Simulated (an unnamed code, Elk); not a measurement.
# SiSe2 (model structure) sheet: optical absorption, part 2 of 2

Aim: how much light one layer of SiSe2 (model structure) absorbs, and at which energies. The structure is a model built here, which may or may not match a known phase. The cell is first relaxed with the unnamed code.

Elk 11.2.3 (patched build); DFT, PBE, all-electron APW+lo, Dirac cores, scalar-relativistic bands, independent-particle optical response without local fields.

So far: The starting structure; Relaxation.

### Step 3. Ground state

The self-consistent density comes first; it also tells whether there is a gap, which decides the occupations and the need for a Drude term.

This step: DFT, PBE, all-electron APW+lo, Dirac cores, scalar-relativistic bands, ground state (Elk 11.2.3 (patched build)).

The cell differs from the one that the last finished run ended in (c 29.505 → 19.056 Å).

elk.in reads:

```
tasks
  0
  120

xctype
  20

nempty
  30

lorbcnd
  .true.

rgkmax
  7.0

swidth
  0.0018375

maxscl
  100

epsengy
  1e-05

sppath
  './'

avec
  6.632420041182 0.000000005413 0.000000000000
  -3.316210025279 5.743844241526 0.000000000000
  0.000000000000 0.000000000000 36.010107025363

atoms
  2
  'Se.in'
  2
  0.333333333333 0.666666666667 0.424672192100   0.000 0.000 0.000
  0.666666666667 0.333333333333 0.575327807900   0.000 0.000 0.000
  'Si.in'
  1
  1.000000000000 0.000000000000 0.500000000000   0.000 0.000 0.000

ngridk
  18 18 1
```

On the command line:

```console
$ OMP_NUM_THREADS=4 elk
```

Numbers of over 12 decimals in the logs are rounded to 6 here.

The log of the run:

```text
┌─────────────────────────┐
│ Elk code version 11.2.3 │
└─────────────────────────┘

All units are atomic (Hartree, Bohr, etc.)

┌─────────────────────────────────────────────────┐
│ Ground-state run starting from atomic densities │
└─────────────────────────────────────────────────┘

Lattice vectors :
   6.632420041      0.5413000000E-08   0.000000000
  -3.316210025       5.743844242       0.000000000
   0.000000000       0.000000000       36.01010703

Reciprocal lattice vectors :
  0.9473442974      0.5469494862      -0.000000000
 -0.8927774616E-09   1.093898971       0.000000000
   0.000000000      -0.000000000      0.1744839387

Unit cell volume      :    1371.826190
Brillouin zone volume :   0.1808175229

Muffin-tin inner radius fraction :   0.1000000000E-01

Nuclei treated as point charges

Species : 1 (Se)
 parameters loaded from : Se.in
 name : selenium
 nuclear charge    :   -34.00000000
 electronic charge :    34.00000000
 atomic mass :    143935.2749
 muffin-tin radius :    2.400000000
 number of radial points in muffin-tin :    993
 inner part over the whole radius :   0.9976188588E-02
 number on inner part of muffin-tin    :    703
 approximate nuclear radius :   0.7785908700E-04
 number of mesh points to nuclear radius :    342
 atomic positions (lattice), magnetic fields (Cartesian) :
  1 :   0.33333333 -0.33333333 -0.07532781    0.00000000  0.00000000  0.00000000
  2 :  -0.33333333  0.33333333  0.07532781    0.00000000  0.00000000  0.00000000

Species : 2 (Si)
 parameters loaded from : Si.in
 name : silicon
 nuclear charge    :   -14.00000000
 electronic charge :    14.00000000
 atomic mass :    51196.73458
 muffin-tin radius :    2.200000000
 number of radial points in muffin-tin :    793
 inner part over the whole radius :   0.9899632250E-02
 number on inner part of muffin-tin    :    553
 approximate nuclear radius :   0.5963282101E-04
 number of mesh points to nuclear radius :    246
 atomic positions (lattice), magnetic fields (Cartesian) :
  1 :   0.00000000  0.00000000  0.00000000    0.00000000  0.00000000  0.00000000

Total number of atoms per unit cell :    3
Total muffin-tin volume :    160.4139097
 ratio of muffin-tin to unit cell volume :   0.1169345730

Spin treatment :
 spin-unpolarised

Number of Bravais lattice symmetries :   24
Number of crystal symmetries         :   12
Crystal has inversion symmetry
Real symmetric eigensolver will be used

k-point grid :     18    18     1
k-point offset :    0.000000000       0.000000000       0.000000000
k-point set is reduced with full crystal symmetry group
Total number of k-points :       37

Muffin-tin radius times maximum |G+k| :    7.000000000
 using average radius
Maximum |G+k| for APW functions       :    3.000000000
Maximum (1/2)|G+k|²                   :    4.500000000
Maximum |G| for potential and density :    12.00000000
Constant for pseudocharge density :    7
 order of it for each species :   14  14
 order of it for pair densities of each species (exact exchange by exxq0 0: 14) :   10   8
Radial integration step length :    1

G-vector grid sizes :     27    27   140
Number of G-vectors :    40097

Maximum angular momentum used for
 APW functions            :    8
 outer part of muffin-tin :    6
 inner part of muffin-tin :    2

Total nuclear charge    :   -82.00000000
Total core charge       :    46.00000000
Total valence charge    :    36.00000000
Total excess charge     :    0.000000000
Total electronic charge :    82.00000000

Effective Wigner radius, rₛ :    1.586593032

Number of empty states         :     90
Total number of valence states :    109
Total number of core states    :     46

Conduction state local-orbitals added automatically
Third-order local-orbitals added for an l without core states : F
Total number of local-orbitals :    181

Exchange-correlation functional :     20     0     0
 Perdew-Burke-Ernzerhof, Phys. Rev. Lett. 77, 3865 (1996)
 gradient requirement :    1
 generalised gradient approximation (GGA)

Smearing type :    3
 Fermi-Dirac
Smearing width :   0.1837500000E-02
Effective electronic temperature (K) :    580.2366081

Mixing type :    3
 Broyden mixing, J. Phys. A: Math. Gen. 17, L317 (1984)

Kohn-Sham potential initialised from atomic data

┌──────────────────────────────┐
│ Self-consistent loop started │
└──────────────────────────────┘

┌─────────────────┐
│ Loop number : 1 │
└─────────────────┘

Energies :
 Fermi                       :    -0.138387
 sum of occupied eigenvalues :     -2998.8464969300
 electron kinetic            :      5267.4625866899
 core electron kinetic       :      4845.9708310951
 Coulomb                     :     -10221.522300225
 Coulomb potential           :     -8003.3264550803
 nuclear-nuclear             :      1237.6883760102
 electron-nuclear            :     -14918.730929730
 Hartree                     :      3459.5202534945
 Madelung                    :     -6219.8590726853
 xc potential                :     -262.98262853960
 exchange                    :     -193.09204869232
 correlation                 :     -3.908359
 electron entropic           :    -0.52388630064470E-05
 total energy                :     -5151.0601264991

Density of states at Fermi energy :   0.2242497082
 (states/Hartree/unit cell)

Estimated indirect band gap :   0.1979778636E-01
 from k-point 4 to k-point 10
Estimated direct band gap   :   0.4105407677E-01
 at k-point 10

Charges :
 core                        :    46.00000000
 valence                     :    36.00000000
 interstitial                :    4.830787366
 muffin-tins (core leakage)
  species : 1 (Se)
   atom 1                    :    32.51233824     (  0.5835608953E-04)
   atom 2                    :    32.51233824     (  0.5835608953E-04)
  species : 2 (Si)
   atom 1                    :    12.14453616     (  0.1364629024E-02)
 total in muffin-tins        :    77.16921263
 total calculated charge     :    81.99740259
 total charge                :    82.00000000
 error                       :   0.2597406697E-02

┌─────────────────┐
│ Loop number : 2 │
└─────────────────┘

Energies :
 Fermi                       :    -0.137608
 sum of occupied eigenvalues :     -2998.7819902475
 electron kinetic            :      5266.3932481054
 core electron kinetic       :      4845.3464345400
 Coulomb                     :     -10221.515751471
 Coulomb potential           :     -8003.3784786903
 nuclear-nuclear             :      1237.6883760102
 electron-nuclear            :     -14918.665555056
 Hartree                     :      3459.4614275747
 Madelung                    :     -6219.8265121259
 xc potential                :     -261.79675966259
 exchange                    :     -193.09181906834
 correlation                 :     -3.908312
 electron entropic           :    -0.52232284264500E-05
 total energy                :     -5152.1226397727

Density of states at Fermi energy :   0.2234631008
 (states/Hartree/unit cell)

Estimated indirect band gap :   0.1981650284E-01
 from k-point 4 to k-point 10
Estimated direct band gap   :   0.4108943421E-01
 at k-point 10

Charges :
 core                        :    46.00000000
 valence                     :    36.00000000
 interstitial                :    4.830698665
 muffin-tins (core leakage)
  species : 1 (Se)
   atom 1                    :    32.51298610     (  0.5835659237E-04)
   atom 2                    :    32.51298610     (  0.5835659237E-04)
  species : 2 (Si)
   atom 1                    :    12.14332913     (  0.1363887608E-02)
 total in muffin-tins        :    77.16930133
 total calculated charge     :    81.99740430
 total charge                :    82.00000000
 error                       :   0.2595696543E-02

RMS change in Kohn-Sham potential (target) :   0.3746522877     (  0.1000000000E-05)
Absolute change in total energy (target)   :    1.062513274     (  0.1000000000E-04)

[... 13 loops left out ...]

┌──────────────────┐
│ Loop number : 16 │
└──────────────────┘

Energies :
 Fermi                       :    -0.74539710215717E-01
 sum of occupied eigenvalues :     -2993.4482738477
 electron kinetic            :      5267.4328128868
 core electron kinetic       :      4845.4985266583
 Coulomb                     :     -10220.980555528
 Coulomb potential           :     -8004.7177028819
 nuclear-nuclear             :      1237.6883760102
 electron-nuclear            :     -14916.223369409
 Hartree                     :      3457.5544378701
 Madelung                    :     -6218.6217040874
 xc potential                :     -256.16338385260
 exchange                    :     -193.08384384646
 correlation                 :     -3.906112
 electron entropic           :    -0.77130262483501E-05
 total energy                :     -5150.5377057583

Density of states at Fermi energy :   0.3517463633
 (states/Hartree/unit cell)

Estimated indirect band gap :   0.1830398804E-01
 from k-point 3 to k-point 10
Estimated direct band gap   :   0.3993849047E-01
 at k-point 10

Charges :
 core                        :    46.00000000
 valence                     :    36.00000000
 interstitial                :    4.794849940
 muffin-tins (core leakage)
  species : 1 (Se)
   atom 1                    :    32.53425566     (  0.5836033040E-04)
   atom 2                    :    32.53425566     (  0.5836033040E-04)
  species : 2 (Si)
   atom 1                    :    12.13663875     (  0.1293918233E-02)
 total in muffin-tins        :    77.20515006
 total calculated charge     :    81.99750659
 total charge                :    82.00000000
 error                       :   0.2493409087E-02

RMS change in Kohn-Sham potential (target) :   0.1480910455E-07 (  0.1000000000E-05)
Absolute change in total energy (target)   :   0.3545616892E-05 (  0.1000000000E-04)

Convergence targets achieved

┌──────────────────┐
│ Loop number : 17 │
└──────────────────┘

Energies :
 Fermi                       :    -0.74539716105286E-01
 sum of occupied eigenvalues :     -2993.4482742787
 electron kinetic            :      5267.4328123459
 core electron kinetic       :      4845.4985263677
 Coulomb                     :     -10220.980555304
 Coulomb potential           :     -8004.7177024269
 nuclear-nuclear             :      1237.6883760102
 electron-nuclear            :     -14916.223369411
 Hartree                     :      3457.5544380968
 Madelung                    :     -6218.6217040902
 xc potential                :     -256.16338419760
 exchange                    :     -193.08384384290
 correlation                 :     -3.906112
 electron entropic           :    -0.77130255972093E-05
 total energy                :     -5150.5377060711

Density of states at Fermi energy :   0.3517463281
 (states/Hartree/unit cell)

Estimated indirect band gap :   0.1830398845E-01
 from k-point 3 to k-point 10
Estimated direct band gap   :   0.3993849055E-01
 at k-point 10

Charges :
 core                        :    46.00000000
 valence                     :    36.00000000
 interstitial                :    4.794849923
 muffin-tins (core leakage)
  species : 1 (Se)
   atom 1                    :    32.53425566     (  0.5836032998E-04)
   atom 2                    :    32.53425566     (  0.5836032998E-04)
  species : 2 (Si)
   atom 1                    :    12.13663875     (  0.1293918228E-02)
 total in muffin-tins        :    77.20515008
 total calculated charge     :    81.99750659
 total charge                :    82.00000000
 error                       :   0.2493409081E-02

┌──────────────────────────────┐
│ Self-consistent loop stopped │
└──────────────────────────────┘

Warning : core states of species 2 leak from the muffin-tin :   0.1293918228E-02

Warning : the occupied levels lie far from the species files' linearisation energy :   0.3519959979

Wrote STATE.OUT
```

Hardware: 4 threads of Arm Neoverse V2, shared host.

Numbers from this step:

```
total energy           : -5151 Ha
Fermi energy           : -2.028 eV
DOS at the Fermi level : 0.01293 states/eV/cell
gap on the k-mesh      : 0.4981 eV
direct gap on the mesh : 1.087 eV
```

There is a gap, 0.50 eV on this mesh (points off the mesh can give less), so no carriers' term is needed.

### Step 4. Independent particles

With the density converged, the vertical transitions are summed over the zone.

This step: DFT, PBE, all-electron APW+lo, Dirac cores, scalar-relativistic bands, independent-particle optical response without local fields (Elk 11.2.3 (patched build)).

Edit elk.in of step 3 so:

```diff
@@ -1,4 +1,7 @@
 tasks
-  0
-  120
+  121
+
+optcomp
+  1 1
+  3 3
 
@@ -17,9 +20,7 @@
 swidth
-  0.0018375
+  0.0073499
 
-maxscl
-  100
-
-epsengy
-  1e-05
+wplot
+  400 100 0
+  0.0 0.55124
```

On the command line:

```console
$ OMP_NUM_THREADS=4 elk
```

The log of the run:

```text
┌─────────────────────────────────┐
│ Elk code version 11.2.3 started │
└─────────────────────────────────┘

Info(readinput): the functional depends on the density's gradient
 muffin-tin radial points multiplied by    2.00000
 (not where nrmtscf is given)

┌────────────────────┐
│ Current task : 121 │
└────────────────────┘

Info(findsymcrys): atomic basis shift (lattice) :
   0.000000000       0.000000000      0.5000000000
See GEOMETRY.OUT for new atomic positions

Info(dielectric):
 dielectric tensor written to EPSILON_ij.OUT
 optical conductivity written to SIGMA_ij.OUT
 for components
  i = 1, j = 1
  i = 3, j = 3

┌──────────────────┐
│ Elk code stopped │
└──────────────────┘
```

This step gave:

```
static polarisability along x : 5.181 Å
```

Sum at mesh points, not converged in k; values under the direct gap are tails of Lorentzian lines. Table of absorbance of the free sheet, E ∥ x by photon energy; read off at these points:

| photon energy (eV) | absorbance of the free sheet, E ∥ x (%) |
| --- | --- |
| 0.0 | 0 |
| 1.0 | 0.188 |
| 2.0 | 1.71 |
| 3.0 | 6.02 |
| 4.0 | 18.4 |
| 5.0 | 20.4 |
| 5.2 | 21.0 |
| 6.0 | 18.2 |
| 7.0 | 11.8 |
| 8.0 | 11.1 |
| 9.0 | 8.52 |
| 10.0 | 5.61 |
| 11.0 | 4.94 |
| 12.0 | 4.97 |
| 13.0 | 4.26 |
| 14.0 | 3.92 |

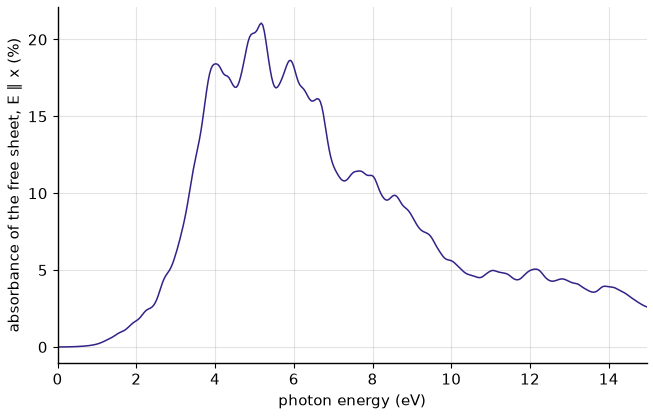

Absorbance of the free sheet, E ∥ x against photon energy.

Sum at mesh points, not converged in k; values under the direct gap are tails of Lorentzian lines. Table of Im polarisability per area, E ∥ x by photon energy; read off at these points:

```
photon energy (eV)  Im polarisability per area, E ∥ x (Å)
                 0                                      0
                 1                                  0.296
                 2                                   1.36
                 3                                   3.37
                 4                                   8.99
                 5                                   8.20
                 6                                   5.92
                 7                                   3.04
                 8                                   2.47
                 9                                   1.63
                10                                  0.936
                11                                  0.743
                12                                  0.686
                13                                  0.538
                14                                  0.458
```

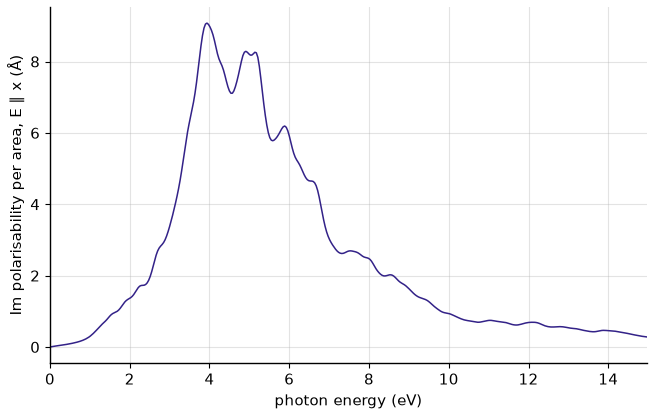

Im polarisability per area, E ∥ x against photon energy.

The absorbance of the free sheet, E ∥ x has its highest peak at 5.17 eV. 

### Step 5. Results

| Item | Value |
| --- | --- |
| static polarisability along x | 5.18 Å |

In words: At this level (PBE, independent particles) the SiSe2 sheet has a static in-plane polarisability of 5.18 Å and absorbs 2.4 % of green light at normal incidence. On the mesh the gap is 0.50 eV and the least direct gap 1.09 eV, so on this mesh the band edges lie at different points. Excitons and phonon-assisted transitions are missing, and so are local fields; PBE gaps are as a rule too small, which pulls the onset down and the polarisability up. In the base run the cell is 19.1 Å high, and the in-plane polarisability is (ε − 1) times that height over 4π; a run in another cell uses its own height. The sum runs over mesh points 0.11 Å⁻¹ apart with no interpolation, so peaks are partly noise of the mesh; over so small a direct gap single mesh points weigh heavily, so ε∞, n and their changes from run to run can be far off. Besides steps told in other documents, this task had 3 steps that ran out of time; those not told in a step above aren't shown.

[Machine, clock and banner lines and Python warnings are left out of the logs.]

[Logs are printed without paths, hosts, clocks, repeated set-up lines and the standing remarks that a program may print on its own settings, such as how far it seeks lower states.]

[Hosts, paths, dates, database ids (printed as entryN), source tags and the programs' standing remarks are cut or masked in the printed files.]
